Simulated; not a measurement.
Single-point calculation of CH$_{3}$OS

The run: single-point calculation of CH$_{3}$OS, multiplicity 2. Method and program: UKS r2SCAN-D4/def2-TZVPP.

The geometry comes from this level: PBE0-D4/def2-TZVP.

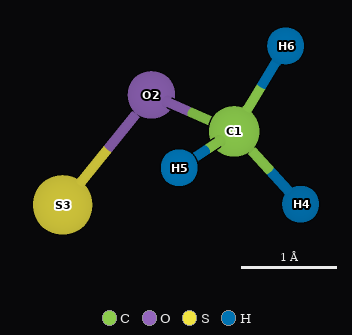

**Figure 1.** The structure (ball-and-stick view, seen at a tilt; atoms are numbered from 1 in the order of the input). Bond lengths as drawn: C–H 1.09 Å, C–O 1.43 Å and O–S 1.61 Å.

## Input file
```yaml
crystal:
  periodic: [false, false, false]
  atoms:
    - {symbol: C, position_ang: [-0.356671, 0.276099, -0.165491]}
    - {symbol: O, position_ang: [0.623907, -0.034964, 0.824776]}
    - {symbol: S, position_ang: [1.542001, -1.331650, 0.550439]}
    - {symbol: H, position_ang: [-1.064698, -0.548379, -0.267020]}
    - {symbol: H, position_ang: [0.124806, 0.466527, -1.126346]}
    - {symbol: H, position_ang: [-0.869345, 1.172370, 0.183644]}
basis:
  gaussian: {orbitals: def2-TZVPP}
magnetization: {spin_polarized: true, initial_magnetization: 1}
hamiltonian: {xc: r2scan, dispersion: d4}
```

Run as:
```bash
dft run in.yaml --threads 2 --pin off --events-out ev --progress --plain --max-ram 4352MiB
```

## Output
```
Functional definition: r2SCAN
  name "r2SCAN"
  cite "Furness, Kaplan, Ning, Perdew & Sun, J. Phys. Chem. Lett. 11, 8208 (2020) doi:10.1021/acs.jpclett.0c02405"
  cite "Furness, Kaplan, Ning, Perdew & Sun, J. Phys. Chem. Lett. 11, 9248 (2020) doi:10.1021/acs.jpclett.0c03077"
  parent r2scan
  parameter k0 = 0.174
  parameter k1 = 0.065
  parameter a1 = 4.9479
  exchange = r2scan_x(k0 = k0, k1 = k1, a1 = a1)
  correlation = r2scan_c
792 factors; their error is unknown
mean field evaluation 1: about -13960.6413 eV, gradient 3.5e1 eV
mean field evaluation 2: about -13941.5140 eV, gradient 7.4e1 eV
mean field evaluation 4: about -13965.6814 eV, gradient 3.9e0 eV
mean field evaluation 8: about -13965.7455 eV, gradient 1.5e-1 eV
mean field evaluation 16: about -13965.7299 eV, gradient 4.0e-4 eV
mean field evaluation 32: about -13965.7108 eV, gradient 1.8e0 eV
mean field -13965.72990444 eV, -513.2311076765 hartree, gradient 2.0e-5 eV, S^2 0.756319; 3 other end points of the search recorded, 0 dependent functions left out
reference -13965.72991471 eV, -513.2311080540 hartree; 17, 16 occupied and 129, 130 virtual orbitals, 792 factors
Total energy: -13965.74908885 eV, -513.2318126906 hartree
```

## Results in brief

```json
{"quantity": "outcome", "value": "converged"}
{"quantity": "total energy", "value": "−13965.7491 eV"}
{"quantity": "mean-field energy", "value": "−13965.7299 eV"}
{"quantity": "dispersion energy", "value": "−0.0192 eV"}
{"quantity": "⟨S²⟩", "value": "0.756"}
{"quantity": "SCF solution under orbital rotations", "value": "stable"}
{"quantity": "hardware", "value": "2 threads of Arm Neoverse V2, 23 GiB of memory available, shared host"}
{"quantity": "wall time", "value": "7.5 s (CPU time 14 s)"}
{"quantity": "peak memory", "value": "0.28 GiB"}
```
